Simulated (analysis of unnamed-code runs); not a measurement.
# Polaron hop: hole on V in VSO₅

In VSO₅ (P4/n) one electron was removed, and the hole traps itself on a V atom with the lattice distorted round it. The picture follows the energy (PBEsol+U, 56 atoms) while all atoms move in a straight line from the structure with the hole on one atom to that with it on another, 4.0 Å away, keeping the lowest state found at each point.

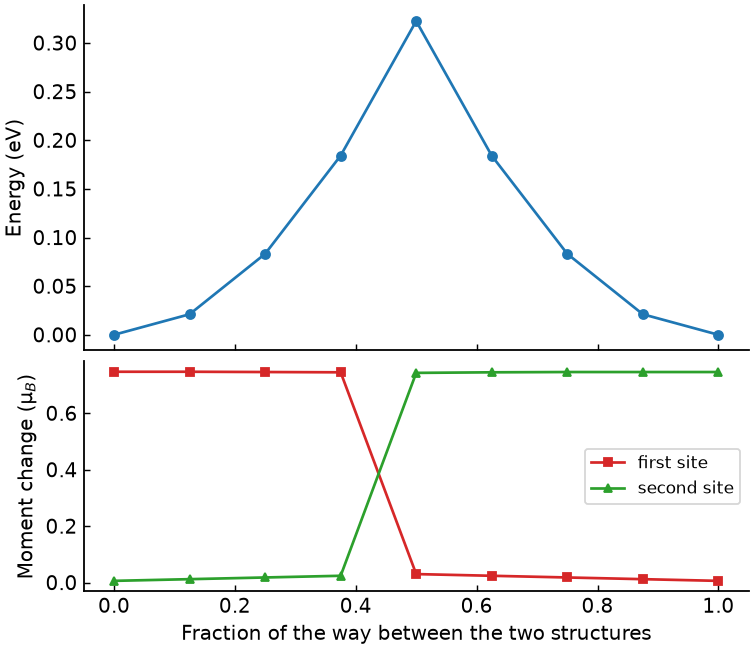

The energy rises to about 0.32 eV, where the state with the hole on the first atom crosses that with it on the second, 0.50 of the way along, and both ends are alike. At the start the hole sits on the first V atom, whose moment differs from that in the host by 0.75 μB; at the end it sits on the second. The straight line between the structures isn't the lowest path, and only a few of its points were run, so this is a rough figure for the barrier. Both the trapping and the barrier depend on the U that was chosen. Whether VSO₅ takes this structure at room conditions isn't tested here.

Unless a measurement is named, the values are calculated.

Wall times in the study that this comes from, which may hold more runs than are used here (PBEsol+U, spin-polarised, VSO5, cutoff 420 eV), all on 1 × NVIDIA GB200 (shared by up to 2 runs) with 32 threads of Arm Neoverse V2, shared host:

| run | atoms | charge | k-mesh | runs | wall time |
| --- | --- | --- | --- | --- | --- |
| cell relaxation | 14 | 0 | 5×5×7 | 1 | 14 s |
| relaxation of atoms | 56 | 0 | 1×1×1 | 1 | 4.4 s |
| relaxation of atoms | 56 | +1 | 1×1×1 | 2 | 6.6 to 7 s each |
| SCF, from a saved state | 56 | +1 | 1×1×1 | 10 | 1.8 to 2.3 s each |
| SCF | 56 | +1 | 1×1×1 | 1 | 1.9 s |

Each time is that of one step. Some steps read the files of earlier runs, which need not all be listed here.
